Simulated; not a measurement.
# The hydrogen on a lattice site H_F in K2TiF6 (P-3m1) at charge −1, part 2 of 2

One charge state (−1) of a hydrogen on a lattice site in K2TiF6 (P-3m1), run in a cell of 54 host atoms with 1 F taken out and 1 H put in.

Plane-wave PAW DFT, PBEsol; relaxation and single points of a defect supercell at fixed charge in a uniform background.

So far: The starting structure; Relaxation, PBEsol.

### Step 2. Relaxation, PBEsol (continued)

Level of this step: plane-wave PAW DFT, PBEsol; relaxation of all atoms of a defect supercell at fixed charge in a uniform background.

The steps of the relaxation:

| step | energy less that of the first step (eV) | largest force component (eV/Å) |
| --- | --- | --- |
| 1 | 0.0000 | 2.0773 |
| 2 | -0.4893 | 0.8656 |
| 3 | -0.7743 | 0.1259 |
| 4 | -0.7832 | 0.1175 |
| 5 | -0.7914 | 0.0510 |
| 6 | -0.7929 | 0.0290 |
| 7 | -0.7939 | 0.0232 |
| 8 | -0.7945 | 0.0317 |
| 9 | -0.7949 | 0.0287 |
| 10 | -0.7954 | 0.0073 |
| 11 | -0.7954 | 0.0073 |

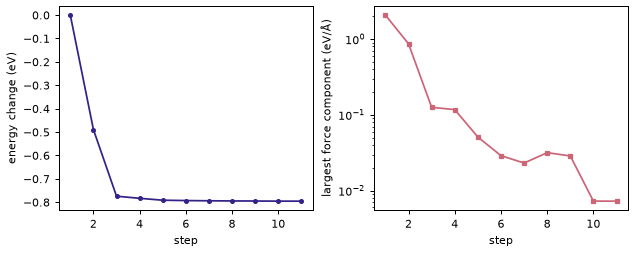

Energy and largest force along the relaxation.

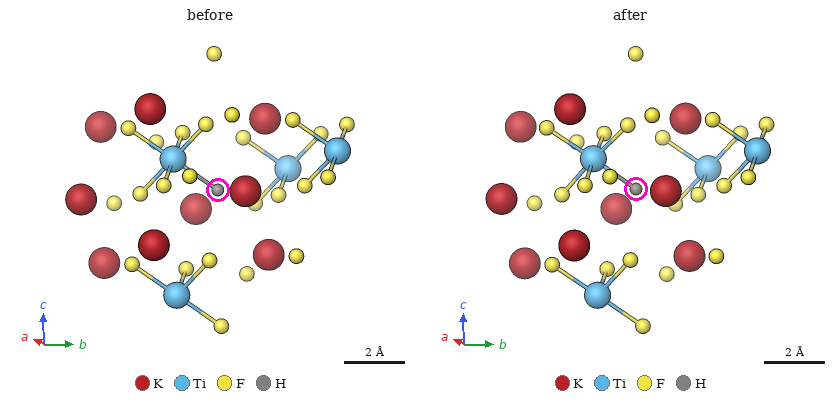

Before and after: the atoms that start within 5 Å of the centre. H15, which moves most, is ringed if it is among them.

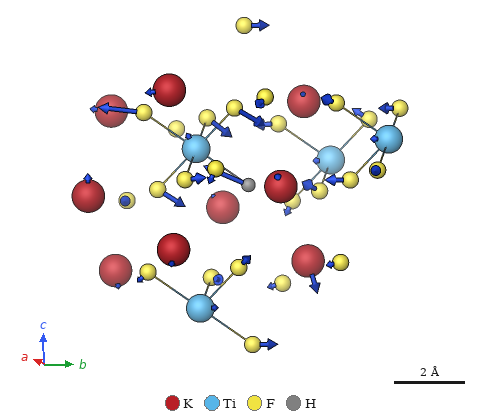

Displacements in the relaxation from the typed sites near the centre, exaggerated, the mean shift taken out; the longest in the cell stands for 0.09 Å.

The atoms that moved most (Å, from the sites as typed, ahead of the random displacement, the mean shift of all atoms taken out):

| atom | dx | dy | dz | length |
| --- | --- | --- | --- | --- |
| H15 | 0.069 | -0.040 | 0.033 | 0.086 |
| F54 | 0.062 | -0.045 | 0.009 | 0.077 |
| F48 | -0.055 | 0.014 | -0.026 | 0.063 |
| F50 | -0.040 | 0.015 | -0.029 | 0.051 |
| F17 | -0.034 | 0.025 | -0.027 | 0.050 |
| F11 | 0.041 | 0.003 | 0.011 | 0.043 |
| K6 | -0.014 | 0.001 | -0.038 | 0.040 |
| F18 | 0.034 | -0.019 | 0.000 | 0.039 |

The largest force component ends at 0.0073 eV/Å, within the tolerance of 0.02 eV/Å. The energy fell by 0.80 eV, counted from the randomly displaced start.

Neighbours of H15 at the end:

| atom | distance (Å) |
| --- | --- |
| Ti36 | 1.801 |
| F48 | 2.512 |
| F50 | 2.525 |
| F17 | 2.585 |
| F12 | 2.613 |
| K2 | 2.887 |
| K1 | 2.895 |
| K6 | 2.919 |
| F21 | 2.969 |

### Step 3. Levels and charges at this geometry

The relaxed structure is kept and the sampling changed to a 2×2×2 shifted mesh. This run also reports how far each state near the gap is spread, and the spin density at the nuclei.

The sampling is now a 2×2×2 shifted mesh.

The input, qm1_M1.point/input.yaml:

```yaml
crystal:
  checkpoint: "../qm1_M1.relax.run"
  host: checkpoint
total_charge: -1
basis:
  ecutwfc: 420
  xc_grid: 2
hamiltonian:
  xc: pbesol
kpoints:
  mp_grid: { grid: [2, 2, 2], shift: [0.5, 0.5, 0.5] }
magnetization:
  spin_polarized: true
  initial_magnetization: 1
  spin_locking: { lock_magnetization: hard }
scf:
  occupations: { method: fermi_dirac, width: 0.01 }
  max_iter: 60
output:
  forces: true
  eigenvalues: true
  charged_corrections:
    epsilon: [2.35, 2.35, 2.3]
    static_epsilon: [9.46, 9.46, 10.69]
    defect_position: [0.666667, 0.490405, 0.387277]
  eigenstates: { localisation: true }
  populations: true
  efg: {}
  band_densities: [{ bands: [v1, v1] }, { bands: [c1, c1] }]
  write_density: true
  write_potential: true
  volumetric_format: npy
checkpoint:
  read: "../qm1_M1.relax.run"
  write: "../qm1_M1.point.run"
  compress: false
  write_wavefunctions: false
  write_every: 100000
```

Command:

```
$ dft run input.yaml --threads 4 --pin off --max-ram 7536MiB --backend cpu --events-out ev --progress --plain --runs-dir out
```

Numbers of over 12 decimals in the logs are rounded to 6 here.

Log:

```text
[...]
crystal.checkpoint: the structure is that of <dir>, a `relax` run, at its step 11: its result, under pbesol at a charge of -1 e; 54 atoms read, 0 with a starting moment; crystal.structure_sha256 for this input is
[...]
Crystal: 54 atoms, lattice volume = 785.695 Å³
Basis set: ecut = 420 eV, 15427 PW (Γ), exchange–correlation on 144×144×128 points (8 copies of the dense FFT grid, shifted against one another)
Bands: 268, of which v1, the nominal top of the filled ones, is band 214 counted from 1 (213 counted from 0)
Symmetry: 1 space group operations
[...]
k-points: 4 of 8 (time reversal used)
[...]
Starting moments: Σ|m| = 1 μB on 54 of 54 sites; this step starts from the density that it was given
[...]
SCF iter   1: F=—  HF=-61134.367232 eV  |F-HF|=—  |Δ(HF+E_count)|=         —  Δρ=1.99e-3 (↑1.99e-3 ↓1.86e-5)  dr2=6.03e-2  dr2_m=7.12e-3  M=1.000 μB ∫|m|=1.113 μB  β_m=0.30  ethr=1.38e-5  ⟨swp⟩=7.2  Hψ=12279  notcnv=0
[...]
spin=Collinear: Kerker preconditioning applied to the charge; magnetization (m = ρ↑ − ρ↓) channel mixes plain (no charge-response kernel on spin).
SCF iter   2: F=—  HF=-61134.380858 eV  |F-HF|=—  |Δ(HF+E_count)|=   1.36e-2  Δρ=7.18e-3 (↑7.18e-3 ↓2.63e-4)  dr2=8.20e-1  dr2_m=8.91e-2  M=1.000 μB ∫|m|=1.161 μB  β_m=0.14  ethr=1.38e-5  ⟨swp⟩=2.4  Hψ=2563  notcnv=0  recentre
[...]
SCF iter  33: F=-61134.366978 eV  HF=-61134.366978 eV  |F-HF|=1.44e-9  |Δ(HF+E_count)|=    0.00e0  Δρ=3.28e-7 (↑3.28e-7 ↓9.94e-8)  dr2=1.96e-9  dr2_m=1.79e-10  M=1.000 μB ∫|m|=1.111 μB  ethr=1.43e-12  ⟨swp⟩=4.4  Hψ=7338  notcnv=0
SCF 1 converged in 33 iterations: F = -61134.366978 eV  dr2 = 1.96e-9
[...]
SCF converged after 33 iterations
Stability checked in part: among states of this total moment the steps that led to this state did not find it unstable. No probe was made; neither looks for a lower state of another moment (fixed_total_moment; see scf.lower_state_search)
Magnetization: 1.0000 μB (214.0000 up, 213.0000 down)
Absolute magnetization: 1.1120 μB (∫|ρ↑−ρ↓|, with the PAW one-centre terms)
[...]
Per-site moments (μB) at R_I (Å): [(9.005097361079198e-5, 1.150652), (4.905978135947776e-5, 1.152901), (0.00011313, 1.155194), [... 51 left out ...]
Free energy (F): -61134.366978 eV
[...]
Internal energy: -61134.350703 eV  (E = F + TS)
E sigma→0 (E₀):  -61134.358841 eV
Entropy (-TS):   -0.016275 eV (-0.301 meV/atom)
Fermi energy:    6.686376 (↑ 6.686376, ↓ 5.298272) eV
[...]
--- Forces (eV/Å), atoms counted from 1 ---
  atom   1  K      0.00013142    -0.00189490     0.00297291
  atom   2  K      0.00158506    -0.00078186     0.00327338
  [... 3 atoms left out ...]
  atom   6  K     -0.00122580     0.00166386     0.00456326
  [... 5 atoms left out ...]
  atom  12  F      0.00197412    -0.00061487    -0.00349466
  [... 2 atoms left out ...]
  atom  15  H      0.00037824     0.00215464    -0.00747254
  [... 1 atom left out ...]
  atom  17  F      0.00352767    -0.00847649    -0.00529709
  [... 3 atoms left out ...]
  atom  21  F     -0.00256577     0.00450251     0.00420754
  [... 14 atoms left out ...]
  atom  36  Ti    -0.00522187     0.00794673     0.01101293
  [... 11 atoms left out ...]
  atom  48  F     -0.00442608    -0.00098960     0.00002116
  [... 1 atom left out ...]
  atom  50  F      0.00008679     0.00097303     0.01071413
  [... 4 atoms left out ...]
  max |Σ_I F_I| component: 6.09e-6 eV/Å
--- PAW observables at the nuclei: V_zz in 10²¹ V/m², potentials from the cell's mean, atoms counted from 1 ---
  atom   1  K  V_zz =    -0.198720   η = 0.9835   by run symmetry: allowed
            electrostatic potential = -2064.623984 V   contact ρ = 34664.804430 e/Å³   contact ρ_s (e/Å³): all electrons -0.000648, valence -0.000605
  atom   2  K  V_zz =    +0.224878   η = 0.7892   by run symmetry: allowed
[...]
atom   6  K  V_zz =    +0.294834   η = 0.3888   by run symmetry: allowed
[...]
atom  12  F  V_zz =    +3.536119   η = 0.3629   by run symmetry: allowed
[...]
atom  15  H  V_zz =    +0.600301   η = 0.1261   by run symmetry: allowed
[...]
atom  17  F  V_zz =    +3.391656   η = 0.4798   by run symmetry: allowed
[...]
atom  21  F  V_zz =    +3.813415   η = 0.3425   by run symmetry: allowed
[...]
atom  36  Ti V_zz =    +1.369526   η = 0.4680   by run symmetry: allowed
[...]
atom  48  F  V_zz =    +3.279437   η = 0.6532   by run symmetry: allowed
[...]
atom  50  F  V_zz =    +3.461201   η = 0.5025   by run symmetry: allowed
[...]
F Makov-Payne    = n/a  (the rows are of the electrons' constant alone; dft place-levels tells what screens the charge)
[...]
--- Band table (eV; the first three rows and the last of 8) ---
[...]
[... further k-points left out ...]
--- Löwdin populations: 54 sites ---
  site symbol       q [e]    m [muB]
     0      K      8.1882     0.0004
     1      K      8.1879     0.0001
  [... 3 atoms left out ...]
     5      K      8.1871     0.0005
  [... 5 atoms left out ...]
    11      F      7.5112     0.0019
  [... 2 atoms left out ...]
    14      H      1.3753    -0.0034
  [... 1 atom left out ...]
    16      F      7.5010    -0.0023
  [... 3 atoms left out ...]
    20      F      7.5092    -0.0026
  [... 14 atoms left out ...]
    35     Ti     10.6029     0.1370
  [... 11 atoms left out ...]
    47      F      7.4968    -0.0023
  [... 1 atom left out ...]
    49      F      7.5060     0.0026
  [... 4 atoms left out ...]
  spilling = 0.003137 (of n_electrons = 427.000000)
--- Band densities, each state counted as filled ---
  window                                       electrons  max residual (eV)  cut levels
  bands: [v1, v1]                    1.000000 + 1.000000             6.0e-5           0
  bands: [c1, c1]                    1.000000 + 1.000000             6.3e-5           0
```

It took 4.6 min on 4 threads of Arm Neoverse V2, shared host; peak memory 4.2 GiB.

Under PBEsol at a 2×2×2 shifted mesh the largest force component on this structure is 0.01 eV/Å.

From eigenstates.tsv, first k-point; energies on the run's zero. The participation number counts the atoms that a state is spread over, of 54; bands count from 0.

| spin | band | energy (eV) | occupation | participation | largest share on | share |
| --- | --- | --- | --- | --- | --- | --- |
| down | 207 | 1.505 | 1.00 | 24.8 | F16 | 0.07 |
| down | 208 | 1.526 | 1.00 | 23.6 | F53 | 0.09 |
| down | 209 | 1.558 | 1.00 | 27.8 | F45 | 0.06 |
| down | 210 | 1.567 | 1.00 | 25.1 | F38 | 0.07 |
| down | 211 | 1.591 | 1.00 | 25.2 | F25 | 0.07 |
| down | 212 | 3.764 | 1.00 | 2.2 | H15 | 0.66 |
| down | 213 | 6.839 | 0.00 | 7.1 | Ti35 | 0.27 |
| down | 214 | 6.847 | 0.00 | 8.2 | Ti9 | 0.20 |
| down | 215 | 6.855 | 0.00 | 7.8 | Ti9 | 0.20 |
| down | 216 | 6.860 | 0.00 | 6.7 | Ti35 | 0.30 |
| down | 217 | 6.876 | 0.00 | 4.9 | Ti34 | 0.33 |
| up | 208 | 1.522 | 1.00 | 24.3 | F53 | 0.08 |
| up | 209 | 1.557 | 1.00 | 26.6 | F45 | 0.06 |
| up | 210 | 1.563 | 1.00 | 25.9 | F23 | 0.07 |
| up | 211 | 1.586 | 1.00 | 26.0 | F25 | 0.06 |
| up | 212 | 3.752 | 1.00 | 2.2 | H15 | 0.66 |
| up | 213 | 6.674 | 0.77 | 8.4 | Ti8 | 0.18 |
| up | 214 | 6.698 | 0.23 | 8.0 | Ti36 | 0.21 |
| up | 215 | 6.715 | 0.05 | 5.6 | Ti35 | 0.35 |
| up | 216 | 6.729 | 0.01 | 8.8 | Ti34 | 0.18 |
| up | 217 | 6.734 | 0.01 | 8.5 | Ti34 | 0.18 |
| up | 218 | 6.742 | 0.00 | 8.4 | Ti9 | 0.18 |

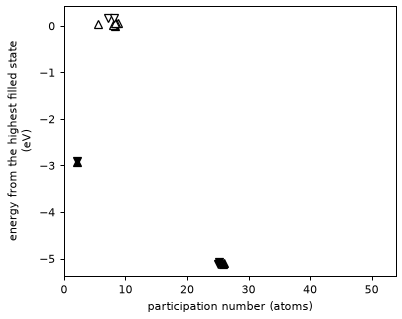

States next to the filling edge at the first k-point: energy against spread. Filled marks are occupied, open marks empty; triangles up and down are the spins.

Valence electrons by atom (Löwdin), nearest atoms first, with the excess over far atoms of the same element, which can also hold differences between inequivalent host sites (the log counts sites from 0):

| atom | distance from the centre (Å) | electrons | excess |
| --- | --- | --- | --- |
| H15 | 0.09 | 1.375 | - |
| Ti36 | 1.89 | 10.603 | 0.115 |
| F48 | 2.57 | 7.497 | -0.019 |
| F50 | 2.57 | 7.506 | -0.010 |
| F17 | 2.65 | 7.501 | -0.015 |
| F12 | 2.69 | 7.511 | -0.004 |
| K6 | 2.84 | 8.187 | 0.007 |
| K2 | 2.87 | 8.188 | 0.008 |

The largest moments in the atoms' spheres: Ti8 0.13, Ti7 0.13, Ti9 0.12, Ti34 0.12, Ti35 0.12, Ti36 0.09 μB.

Isotropic hyperfine couplings from the contact spin densities (Fermi contact term with core polarisation, no dipolar part), the largest:

| atom | isotope | distance from the centre (Å) | contact spin density (e/Å³) | A (MHz) |
| --- | --- | --- | --- | --- |
| Ti8 | 47Ti | 5.70 | -0.167 | 6.3 |
| Ti7 | 47Ti | 5.71 | -0.166 | 6.2 |
| Ti9 | 47Ti | 3.90 | -0.163 | 6.1 |
| Ti34 | 47Ti | 4.55 | -0.160 | 6.0 |
| Ti35 | 47Ti | 4.54 | -0.157 | 5.9 |
| H15 | 1H | 0.09 | -0.00796 | -5.3 |
| Ti36 | 47Ti | 1.89 | -0.111 | 4.1 |
| F41 | 19F | 7.33 | -0.00275 | -1.7 |
| F22 | 19F | 5.10 | -0.00274 | -1.7 |
| F38 | 19F | 5.52 | -0.00274 | -1.7 |

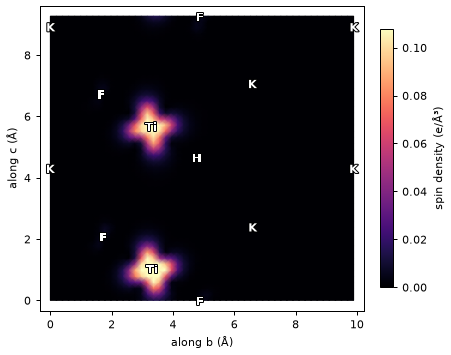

Spin density in the bc plane at fractional x = 0.667, through the centre, with atoms of K and Ti and H and F within 0.45 Å of it.

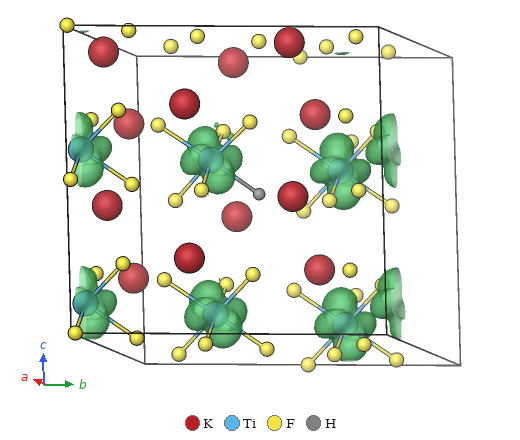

Surface of spin density = 0.015 e/Å³, which holds about 70 % of the integral of its size. Bonds to atoms that aren't drawn are left out.

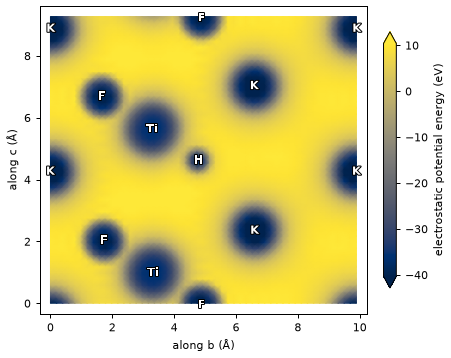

Electrostatic potential energy in the bc plane at fractional x = 0.667, through the centre, with atoms of K and Ti and H and F within 0.45 Å of it. With pseudopotentials it is smooth inside the atoms' cores, unlike the true potential.

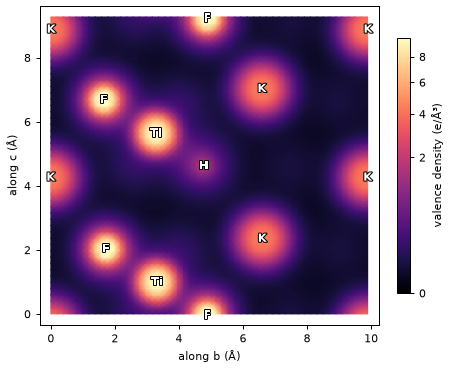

Valence density in the bc plane at fractional x = 0.667, through the centre, with atoms of K and Ti and H and F within 0.45 Å of it. It is the smooth field of the valence electrons, not physical close to the nuclei. The colour scale is stretched toward low values.

From the caveats of place-levels on the PBEsol run of this state at a 2×2×2 shifted mesh, each cut to its opening words:

- charge −1 (1 μB): it parts from the run at its places by a charge that spreads by about 3.6 Å along one vector (1.5 Å or more is wide), by its potential at epsilon [2.35, 2.35, [...]
- charge −1 (1 μB): a band-filling correction moves a carrier to the host's band edge, which changes its energy by -0.159 eV
- charge −1 (1 μB): its displacements don't fall off away from the defect: farther atoms stand 0.022 Å off the host's places

### Step 4. What came out

| Property | Result |
| --- | --- |
| charge | −1 |
| total moment | 1.00 μB, locked in the input |
| energy gained in the first finished relaxation of this state as set up | 0.80 eV, from the randomly displaced start |
| largest displacement from the ideal sites | 0.09 Å |
| neighbours of H15 | Ti 1.80, F 2.51, F 2.52, F 2.58, F 2.61, K 2.89, K 2.90, K 2.92 Å |
| move of H15 off its site | 0.09 Å |
| states at the filling edge | filled in part |
| largest moment in an atom's sphere | 0.13 μB on Ti8; 4 others come within a tenth of that |

At charge −1 the cell relaxes by 0.80 eV from its start (a figure that depends in part on that start) in its first finished relaxation; after the last one (PBEsol) atoms stand up to 0.09 Å from the ideal sites. place-levels (PBEsol) holds charge −1 at 1 μB, and puts (0/−1) at 5.01 eV (with band filling) above the valence top, with a gap of 5.01 eV. The energy fell by 0.795 eV from the randomly displaced start; against the sites as typed, H15 ends farthest off, by 0.09 Å, once the mean shift is taken out. Against a neutral run at the same places, place-levels reads the difference in charge as wide (3.57 Å where it is widest against the cell, wide from 1.48 Å); the carrier so read can be that of either run. Under PBEsol at a 2×2×2 shifted mesh, some levels at the filling edge are filled in part, under a smearing of 0.01 eV. Under PBEsol at a 2×2×2 shifted mesh, the place-levels run that reads this state adds a band-filling term of -0.16 eV, which it does where it finds carriers beyond a band edge of the host. Under PBEsol the spin or a carrier reads as spread out; as far as it is, those hyperfine couplings shrink as the cell grows and aren't those of a centre alone. What this leaves open: PBEsol makes the gap too small and tends to spread out bound carriers.

[Logs are printed without paths, hosts, clocks, repeated set-up lines and the standing remarks that a program may print on its own settings, such as how far it seeks lower states.]

[Hosts, paths, dates, database ids (printed as entryN), source tags and the programs' standing remarks are cut or masked in the printed files.]

[A defect's name tells the site on which it was built; relaxed atoms can leave that site.]

[For some hosts the program warned that the k-mesh of the response run may be too coarse for force constants and the static dielectric constant; such warnings are not shown here.]
